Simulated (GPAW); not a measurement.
# Angle-resolved view of monolayer T-PtSe2, part 3 of 3

How far below the vacuum do the levels of monolayer T-PtSe2 lie, and where along the normal do they sit? Spin–orbit coupling is left out of the bands unless a step names it.

From the literature, measured:
- Band energy, conduction band minimum above the Fermi level, 1 ML: 0.24 eV (scanning tunnelling spectroscopy; MBE-grown monolayer islands on bilayer graphene; relative to Fermi level, set by substrate work function and charge transfer from graphene; average over islands). “Atomic-layer controlled THz Spintronic emission from Epitaxially grown Two dimensional PtSe2/ferromagnet heterostructures”, 2023, arxiv:2305.06895.
- Work function, average local work function of 1H domains: 4.82 eV (STM I(z) spectroscopy; 1H domains in patterned 1H/1T monolayer on Pt(111); Local work function from STM I(z) spectra, averaged over small 1H domains in a patterned, Se-deficient 1H/1T film on Pt(111); free-standing 1H unstable.). “Intrinsically patterned two-dimensional materials for selective adsorption of molecules and nanoclusters”, 2020, arxiv:2004.02433.
- Band energy, valence band maximum of the first layer, energy below the Fermi level: 1.47 eV (scanning tunnelling spectroscopy; MBE-grown first layer on HOPG; 77 K; Relative to the Fermi level, which depends on substrate and doping; not an intrinsic band energy). “Precise Layer-Dependent Electronic Structure of MBE-Grown PtSe2”, 2021, arxiv:2105.03334.

GPAW 26.7.0; DFT, PBEsol, PAW datasets of GPAW, plane waves, scalar-relativistic.

So far, gap on the k-mesh (eV): step 3 (relaxation) 1.66.

## Step 4: Bands by layer

The main run: bands along the zone's path, the DOS and the planar potential.

run.py reads:

```python
import json
import numpy as np
from ase import Atoms
from ase.parallel import paropen
from gpaw import GPAW, PW, FermiDirac, Mixer, MixerDif, setup_paths

setup_paths.insert(0, '.')
atoms = Atoms(['Se', 'Pt', 'Se'],
              cell=[[3.724, 0.0, 0.0], [-1.862, 3.225079, 0.0], [0.0, 0.0, 17.531]],
              scaled_positions=[[0.333332, 0.666665, 0.57302], [0.0, 0.0, 0.5], [0.666668, 0.333335, 0.42698]],
              pbc=(True, True, True))
params = dict(mode=PW(420),
              xc='PBEsol',
              kpts={'size': (12, 12, 1), 'gamma': True},
              occupations=FermiDirac(0.02),
              nbands=-8,
              maxiter=200,
              txt='gs.txt',
              mixer=Mixer(0.05, 8, 80))
atoms.calc = calc = GPAW(**params)
atoms.get_potential_energy()
ef = calc.get_fermi_level()
nk, ns = len(calc.get_ibz_k_points()), calc.get_number_of_spins()
out = dict(free=atoms.get_potential_energy(force_consistent=True), ef=ef, nel=calc.get_number_of_electrons(), cell=atoms.cell[:], frac=atoms.get_scaled_positions(wrap=False),
           eig=[[calc.get_eigenvalues(k, s) for k in range(nk)] for s in range(ns)], forces=atoms.get_forces(apply_constraint=False))
out['v'] = calc.get_electrostatic_potential().mean(axis=(0, 1))
out['site_potential'] = calc.get_atomic_electrostatic_potentials()
dos = calc.dos(shift_fermi_level=False)
e = ef + np.arange(-30, 12, 0.05)
out['e'], out['dos'] = e - ef, dos.raw_dos(e, width=0.12)
kpts = [[0.333333, 0.333333, 0.0], [0.316667, 0.316667, 0.0], [0.3, 0.3, 0.0], [0.283333, 0.283333, 0.0], ..., [0.35, 0.3, 0.0]]  # list cut here
bands = calc.fixed_density(kpts=kpts, symmetry='off', txt='bands.txt', convergence={'bands': -2})
out['band_e'] = [[bands.get_eigenvalues(k, s) for k in range(len(kpts))] for s in range(ns)]
bands.write('bands.gpw', mode='all')
with paropen('out.json', 'w') as f:
    json.dump(out, f, default=lambda a: a.tolist())
```

On the command line:

```console
$ gpaw-setup -f PBEsol Se > setup.log
$ gpaw-setup -f PBEsol Pt > setup.log
$ OMP_NUM_THREADS=1 mpirun -n 4 gpaw python run.py > run.log
```

Numbers of over 12 decimals in the logs are rounded to 6 here.

The program printed:

```text
__  _  _
 | _ |_)|_||  |
 |__||  | ||/\| - 26.7.0

units:  Angstrom and eV
cores:  4
OpenMP: True

Versions:

Paths:

Git-hashes:

OMP_NUM_THREADS: 1

Environment variables:
  GPAW_CPUPY:          False
  GPAW_DEBUG:          False
  GPAW_MPI_BACKEND:    cgpaw
  GPAW_MPI_OPTIONS:    None
  GPAW_NO_C_EXTENSION: False
  GPAW_NO_GPU_MPI:     False
  GPAW_TRACE:          False
  GPAW_USE_GPUS:       False

Input parameters:
  mode=PW(ecut=420.0),
  kpts=MonkhorstPack(size=(12, 12, 1), gamma=True),
  maxiter=200,
  mixer=Pulay(name='pulay', nmaxold=8, beta=0.05, weight=80, sigma=0.015, g_ss=None),
  nbands=-8,
  occupations=Occupations(name='fermi-dirac', width=0.02, fixmagmom=False),
  xc=XC(name='PBEsol')

Diagonalizing LCAO Hamiltonian
Converting LCAO to pw mode

        Se

       Pt
            Se

Atoms  # Å, Bohr magnetons
|   | symbol |         x |        y |         z |    initial magnetic moments |
|---|--------|-----------|----------|-----------|-----------------------------|
| 0 |     Se | -0.000002 | 2.150047 | 10.045614 | ( 0.0000,  0.0000,  0.0000) |
| 1 |     Pt |  0.000000 | 0.000000 |  8.765500 | ( 0.0000,  0.0000,  0.0000) |
| 2 |     Se |  1.862002 | 1.075032 |  7.485386 | ( 0.0000,  0.0000,  0.0000) |

Unit cell  # Å
| periodic |         x |        y |         z |   lengths |     angles |
|----------|-----------|----------|-----------|-----------|------------|
|      yes |  3.724000 | 0.000000 |  0.000000 |  3.724000 |  90.000000 |
|      yes | -1.862000 | 3.225079 |  0.000000 |  3.724000 |  90.000000 |
|      yes |  0.000000 | 0.000000 | 17.531000 | 17.531000 | 119.999997 |

Number of symmetries: 2
Symmetry operations  # r_c * U_cc + t_c -> r_c
|   | kind |            matrix            |
|---|------|------------------------------|
| 0 |  E   |  1, 0, 0,  0, 1, 0,  0, 0, 1 |
| 1 |  i   | -1, 0, 0,  0,-1, 0,  0, 0,-1 |

BZ-sampling:
  Number of BZ points: 144
  Number of IBZ points: 74

  Monkhorst-Pack size: [12, 12, 1]
  Monkhorst-Pack shift: [0.041667, 0.041667, 0.0]

K-points  # in reciprocal-cell coordinates
|     |                                coordinates |     weight |
|-----|--------------------------------------------|------------|
|   0 | ( -0.00000000,  -0.00000000,   0.00000000) | 0.00694444 |
|   1 | ( -0.00000000,   0.08333333,   0.00000000) | 0.01388889 |
|   2 | ( -0.00000000,   0.16666667,   0.00000000) | 0.01388889 |
|   3 | ( -0.00000000,   0.25000000,   0.00000000) | 0.01388889 |
|   4 | ( -0.00000000,   0.33333333,   0.00000000) | 0.01388889 |
|   5 | ( -0.00000000,   0.41666667,   0.00000000) | 0.01388889 |
|   6 | ( -0.00000000,   0.50000000,   0.00000000) | 0.00694444 |
|   7 | (  0.08333333,  -0.41666667,   0.00000000) | 0.01388889 |
|   8 | (  0.08333333,  -0.33333333,   0.00000000) | 0.01388889 |
|   9 | (  0.08333333,  -0.25000000,   0.00000000) | 0.01388889 |
| ... |                                            |            |
|  73 | (  0.50000000,   0.50000000,   0.00000000) | 0.00694444 |

Plane wave coefficients: 4130
Cutoff: 420.0 eV

Spin-components: 1 (collinear spins)
Bands:           22
Projectors:      16
Spin-degeneracy: 2
Datatype:        complex128

  Storage: CPU
  Wave functions: 107_500_096 bytes (26_875_024 per core)
  Projectors: 112_386_464 bytes (28_096_616 per core)

Parallelization:
  kpt:    4
  domain: 1
  band:   1

Density:
  Valence electrons: 28.0
  Components: 1
  Grid points: [18 18 84]
  Charge: 0.0  # |e|

Potential:
  Grid points: [18 18 84]

species:
  Se:
    name:    Selenium
    Z:       34.0
    valence: 6
    core:    28
    charge:  0.0  # [|e|]
    compensation charges:
      type: gauss
      rc: 0.27  # [Å]
      lmax: 2
    cutoffs:
      filter: 1.77  # [Å]
      core: 2.67  # [Å]
    projectors
    | kind |    occ | energy [eV] | rcut [Å] |
    |------|--------|-------------|----------|
    |   4s |  2.000 |     -17.281 |    0.847 |
    |   4p |  4.000 |      -6.511 |    1.005 |
    |    s |        |       9.930 |    0.847 |
    |    p |        |      20.700 |    1.005 |
    |    d |        |       0.000 |    0.847 |

    Using partial waves for Se as LCAO basis

  Pt:
    name:    Platinum
    Z:       78.0
    valence: 16
    core:    62
    charge:  0.0  # [|e|]
    compensation charges:
      type: gauss
      rc: 0.41  # [Å]
      lmax: 2
    cutoffs:
      filter: 2.26  # [Å]
      core: 2.26  # [Å]
    projectors
    | kind |    occ | energy [eV] | rcut [Å] |
    |------|--------|-------------|----------|
    |   6s |  1.000 |      -5.666 |    1.307 |
    |   5p |  6.000 |     -56.073 |    1.371 |
    |   6p |  0.000 |      -0.783 |    1.371 |
    |   5d |  9.000 |      -6.179 |    1.307 |
    |    s |        |      21.545 |    1.307 |
    |    d |        |      21.032 |    1.307 |

    Using partial waves for Pt as LCAO basis

Reference energy: -632352.254211  # eV

eigensolver:
  PPCG
  Converge bands: occupied
  niter=2

density mixing:
  Pulay-Mixer
  Linear mixing parameters: 0.05
  Old densities: 8
  Fourier metric: weight=80, sigma=0.015

occupation numbers:
  Fermi-Dirac:
    width: 0.0200  # eV

poisson solver:
  ecut: 3360.0  # eV

xc functional:
  name: PBEsol with 2 nearest neighbor stencil

Initialization done in: 2.734 s

convergence criteria:
- Maximum [total energy] change in last 3 cyles: 0.0005 eV / valence electron
- Maximum integral of absolute [dens]ity change: 0.0001 electrons / valence electron
- Maximum integral of absolute [eigenst]ate change: 4e-08 eV^2 / valence electron
maximum number of iterations: 200

SCF iterations
|iter     |     time |      energy | eigst |  dens |
|---------|----------|-------------|-------|-------|
|iter:   1|       0s |  -17.041238 | +0.16 |       |
|iter:   2|       3s |  -16.677434 | -1.53 | -1.10 |
|iter:   3|       5s |  -16.135088 | -1.22 | -1.17 |
|iter:   4|       8s |  -16.052560 | -2.46 | -1.43 |
|iter:   5|      11s |  -16.029044 | -3.10 | -1.65 |
|iter:   6|      14s |  -16.017028 | -3.00 | -1.95 |
|iter:   7|      17s |  -16.016664c| -3.68 | -2.60 |
|iter:   8|      20s |  -16.016585c| -4.24 | -2.75 |
|iter:   9|      22s |  -16.016571c| -4.79 | -3.29 |
|iter:  10|      25s |  -16.016594c| -5.34 | -3.52 |
|iter:  11|      28s |  -16.016600c| -5.57 | -3.79 |
|iter:  12|      31s |  -16.016600c| -6.32 | -4.50c|
|iter:  13|      34s |  -16.016602c| -6.32 | -4.48c|
|iter:  14|      36s |  -16.016602c| -6.88 | -5.12c|
|iter:  15|      39s |  -16.016602c| -7.43c| -5.16c|

Converged in 15 steps
SCF loop duration: 42.087 s (2.806 s/step)
Energy contributions relative to reference atoms: (reference = -632352.254211)

Energy contributions:
  Kinetic:           1.027311
  Coulomb:          -3.606317
  Zero:             -0.624069
  External:          0.000000
  Xc:              -12.813527
  Entropy:          -0.000000
  Spinorbit:         0.000000
  ----------------------------
  Free energy:     -16.016602
  Extrapolated:    -16.016602

dipole moment: (-6.433557, -11.143249, 0.000133)  # |e|*Ang

Fermi level: -1.369
Eigenvalues  # (at kpt = [-0.000, -0.000, 0.000])
| band index |      eig [eV] | occ [0-2] |
|------------|---------------|-----------|
|          0 |       -54.859 |     2.000 |
|        ... |               |           |
|          6 |        -7.298 |     2.000 |
|          7 |        -7.156 |     2.000 |
|          8 |        -4.965 |     2.000 |
|          9 |        -4.965 |     2.000 |
|         10 |        -3.204 |     2.000 |
|         11 |        -2.610 |     2.000 |
|         12 |        -2.064 |     2.000 |
|         13 |        -2.064 |     2.000 |
|         14 |         1.011 |     0.000 |
|         15 |         1.011 |     0.000 |
|         16 |         2.603 |     0.000 |
|         17 |         3.221 |     0.000 |
|         18 |         3.665 |     0.000 |
|         19 |         3.729 |     0.000 |
|         20 |         5.094 |     0.000 |
|         21 |         5.682 |     0.000 |

Gap: 1.383 eV
Transition (v -> c):
  (s=0, k=20, n=13, [0.17, -0.33, 0.00]) -> (s=0, k=36, n=14, [0.25, -0.00, 0.00])
Direct/indirect transitions are different
Direct gap: 1.542 eV
Transition at: (s=0, k=36, n=13, [0.25, -0.00, 0.00])

Forces  # eV/Ang
|        x |        y |        z |
|----------|----------|----------|
|  0.00002 | -0.00001 |  0.03454 |  # Se   0
|  0.00000 |  0.00000 |  0.00000 |  # Pt   1
| -0.00002 |  0.00001 | -0.03454 |  # Se   2

Force computation time: 0.185  # s
```

Wall time 77 s (4 MPI ranks of Intel Xeon Platinum 8259CL at 2.50GHz (Skylake/Cascade Lake), shared host); 5.1 min of CPU time.

This step gave:

| Item | Value |
| --- | --- |
| Fermi energy | -1.369 eV |
| gap on the k-mesh | 1.383 eV |
| ionisation potential, upper face | 5.738 eV |
| upper vacuum level less the lowest empty level (Kohn–Sham affinity) | 4.394 eV |
| ionisation potential, lower face | 5.738 eV |
| gap on the path | 1.344 eV |

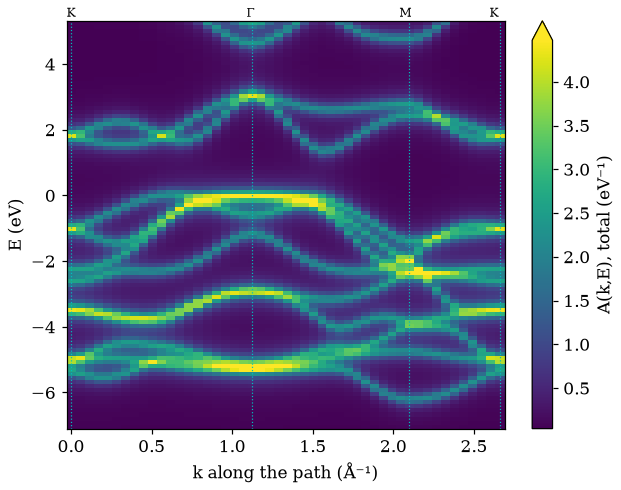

A(k,E), total over k along the path and E. Zero: valence-band maximum.

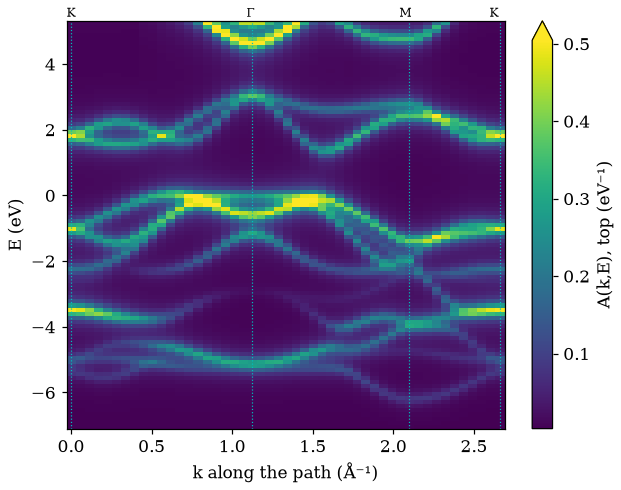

A(k,E), top over k along the path and E. Zero: valence-band maximum.

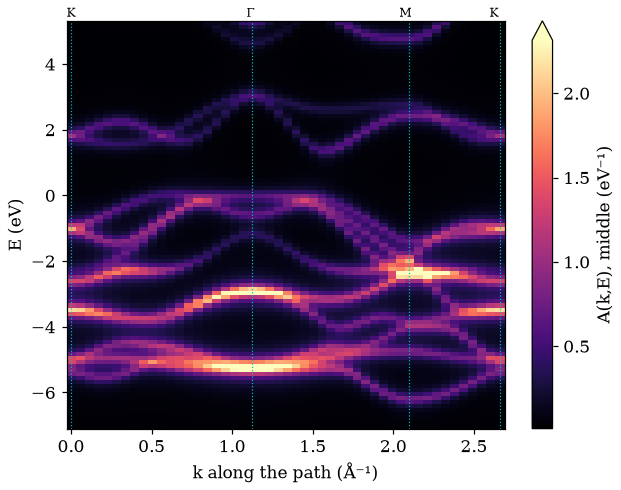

A(k,E), middle over k along the path and E. Zero: valence-band maximum.

Peaks of A(k,E) at the labelled points: for each region the eleven nearest the zero at most, each over 6 % of that point's highest, and the highest may be left out; weight and spread sum the levels within three half widths or 0.3 eV, so near peaks share levels. Peaks of the spectral function, the first 40 of 69 rows:

```
point  weight on  E (eV)  A (1/eV)  weight near the peak  rms spread of levels (eV)
    K      total   -5.36     2.772                     3                      0.177
    K      total      -5     4.595                     3                      0.177
    K      total   -3.48     4.397                     2                          0
    K      total    -2.6     2.606                     2                      0.185
    K      total   -2.26     2.571                     2                      0.185
    K      total      -1     4.317                     2                          0
    K      total    1.82     4.266                     2                          0
    K        top   -5.36     0.092                 0.098                      0.177
    K        top      -5     0.154                 0.098                      0.177
    K        top   -3.48     0.498                 0.232                          0
    K        top   -2.24     0.181                 0.086                      0.113
    K        top      -1     0.483                 0.225                          0
    K        top    1.82     0.594                 0.279                          0
    K     middle   -5.36     0.913                 1.005                      0.176
    K     middle      -5     1.568                 1.005                      0.176
    K     middle   -3.48     2.171                 0.996                          0
    K     middle   -2.62     1.327                 0.659                      0.124
    K     middle      -1     1.903                 0.887                          0
    K     middle    1.82     1.051                 0.491                          0
    Γ      total   -5.24      5.48                     3                      0.067
    Γ      total   -2.94     4.308                     2                          0
    Γ      total   -1.18     2.365                     1                          0
    Γ      total   -0.58     2.584                     1                          0
    Γ      total   -0.04     4.461                     2                          0
    Γ      total    3.04     4.307                     2                          0
    Γ      total    4.64     2.364                     1                          0
    Γ      total    5.26     2.658                     2                      0.222
    Γ        top   -5.14      0.32                 0.161                       0.05
    Γ        top   -1.18     0.318                 0.135                          0
    Γ        top   -0.58     0.482                 0.211                          0
    Γ        top   -0.04     0.272                  0.11                          0
    Γ        top    3.04     0.376                 0.172                          0
    Γ        top    4.64     0.627                 0.279                          0
    Γ        top    5.26     0.455                 0.425                      0.217
    Γ     middle   -5.26     2.867                 1.536                      0.063
    Γ     middle   -2.94     2.611                 1.222                          0
    Γ     middle   -1.18     0.419                 0.164                          0
    Γ     middle   -0.58     0.695                 0.292                          0
    Γ     middle   -0.04     0.618                 0.262                          0
    Γ     middle    3.04     0.594                 0.275                          0
```

From the valence-band maximum. The planar mean, electrostatic potential by z:

```
z (Å)  planar mean, electrostatic potential (eV)
    0                                       5.74
    2                                       5.74
    4                                       5.74
    6                                       5.19
    8                                      -7.97
   10                                      -15.2
   12                                       5.60
   14                                       5.74
   16                                       5.74
```

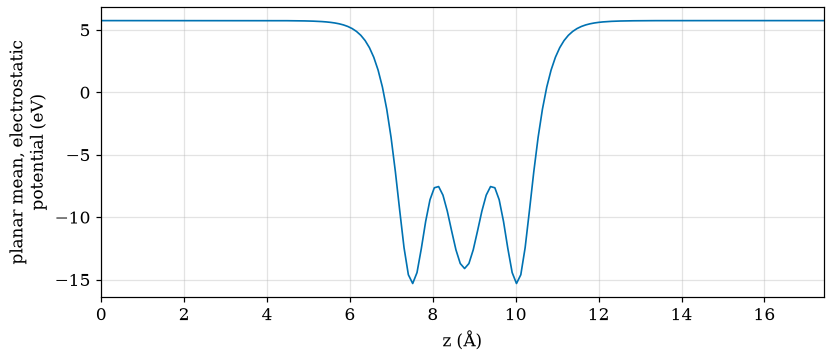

Planar mean, electrostatic potential against z.

The DOS has structure finer than the step of the table below, so its rows give means over 1 eV, whole bins alone (the curve runs from -15.4 to 6.71 eV). Peaks (eV: height): -12.4: 7.15, -5.0: 6.51, -3.7: 6.10, -2.3: 7.89, -0.2: 4.30, 2.3: 4.58, 6.3: 3.48.

The DOS by E, zero at the valence-band maximum; means over each step:

```
E (eV)  DOS (states/eV/cell)
   -14                 0.472
   -13                  1.51
   -12                  2.02
   -11                     0
   -10                     0
    -9                     0
    -8                     0
    -7                4.5e-5
    -6                 0.946
    -5                  4.19
    -4                  3.05
    -3                  1.97
    -2                  3.09
    -1                  2.83
     0                  1.93
     1                 0.182
     2                  3.03
     3                 0.784
     4               0.00131
     5                 0.926
     6                  2.66
```

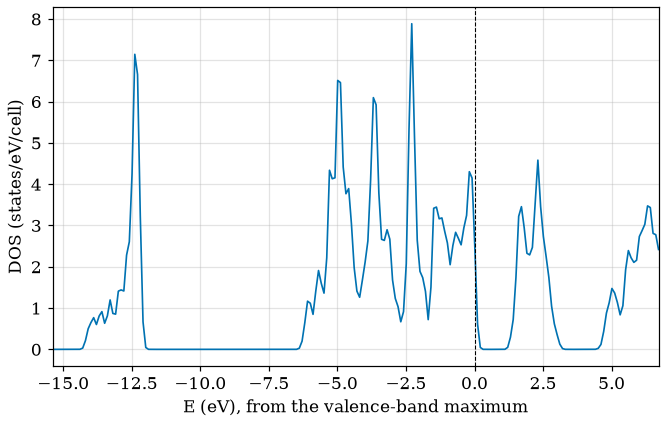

DOS, plotted against E.

Electrostatic potential energy averaged over the atom's compensation charge by atom:

```
atom  electrostatic potential energy averaged over the atom's compensation charge (eV)
 Se1                                                                              -184
 Pt2                                                                               -94
 Se3                                                                              -184
```

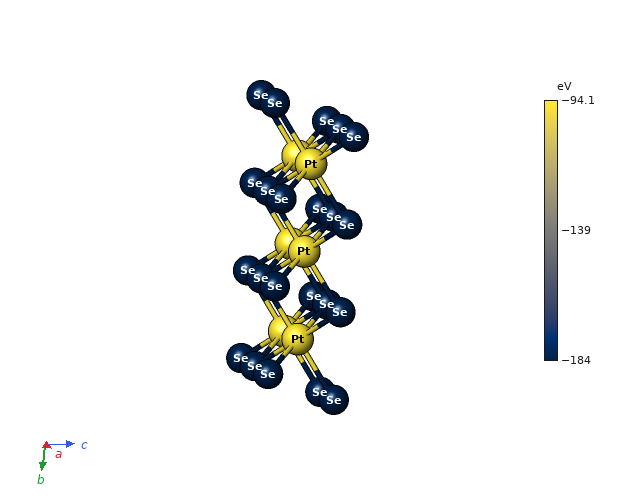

Atoms coloured by electrostatic potential energy averaged over the atom's compensation charge. 1×2×1 cells are drawn. Some periodic images of atoms are drawn too.

States with weight above 0.08 nearest the zero at K of the zone, within the window kept, -6.2 to 5.2 eV (levels that the program groups as degenerate share a row):

```
E (eV)  weight, total  weight, top  weight, middle
 -5.38           1.00         0.03            0.32
 -5.00           2.00         0.07            0.68
 -3.49           2.00         0.23            1.00
 -2.62           1.00         0.01            0.57
 -2.25           1.00         0.08            0.09
 -1.01           2.00         0.23            0.89
  1.82           2.00         0.28            0.49
```

States with weight above 0.08 nearest the zero at Γ of the zone, within the window kept, -6.2 to 5.2 eV (levels that the program groups as degenerate share a row):

```
E (eV)  weight, total  weight, top  weight, middle
 -5.27           2.00         0.02            1.11
 -5.13           1.00         0.14            0.43
 -2.94           2.00         0.01            1.22
 -1.17           1.00         0.14            0.16
 -0.58           1.00         0.21            0.29
 -0.03           2.00         0.11            0.26
  3.04           2.00         0.17            0.28
  4.63           1.00         0.28            0.13
  5.25           1.00         0.17            0.22
```

States with weight above 0.08 nearest the zero at M of the zone, within the window kept, -6.2 to 5.2 eV (levels that the program groups as degenerate share a row):

```
E (eV)  weight, total  weight, top  weight, middle
 -4.75           1.00         0.02            0.39
 -3.98           1.00         0.09            0.38
 -3.84           1.00         0.09            0.21
 -2.41           1.00         0.00            0.82
 -2.35           1.00         0.04            0.54
 -1.99           1.00         0.08            0.50
 -1.95           1.00         0.04            0.24
 -1.38           1.00         0.17            0.24
  2.43           1.00         0.15            0.33
  2.80           1.00         0.10            0.12
```

The largest force component on a free atom is 0.035 eV/Å, a little over the usual target of 0.03 eV/Å.

## Step 5: Summary of results

| Quantity | Value |
| --- | --- |
| ionisation potential | 5.74 eV |
| electron affinity (Kohn–Sham) | 4.39 eV |

What this shows: The valence top of monolayer T-PtSe2 lies 5.74 eV below the vacuum and the lowest empty level 4.39 eV. The gap on the path is indirect, from a point between K and Γ to a point between Γ and M. No difference from the measured values is worked out, since they weren't matched one to one with these outputs. The in-plane lattice is the parent's, not this functional's own, and band edges are sensitive to such strain. Where the k-mesh misses a band edge that the path finds, ionisation potential and affinity are moved to the path's edges (step: bands). Spin–orbit coupling is left out, which matters for the heavy atoms here. The affinity uses the Kohn–Sham gap, which is too small, so the true affinity is lower and the true ionisation potential usually higher.

[Logs are printed without paths, hosts, clocks, repeated set-up lines and the standing remarks that a program may print on its own settings, such as how far it seeks lower states.]

[Hosts, paths, dates, database ids (printed as entryN), source tags and the programs' standing remarks are cut or masked in the printed files.]

[Maps of the electrostatic potential energy from the unnamed code leave out the sawtooth potential of an applied field or a dipole correction, so their vacuum need not be flat; work functions include it.]
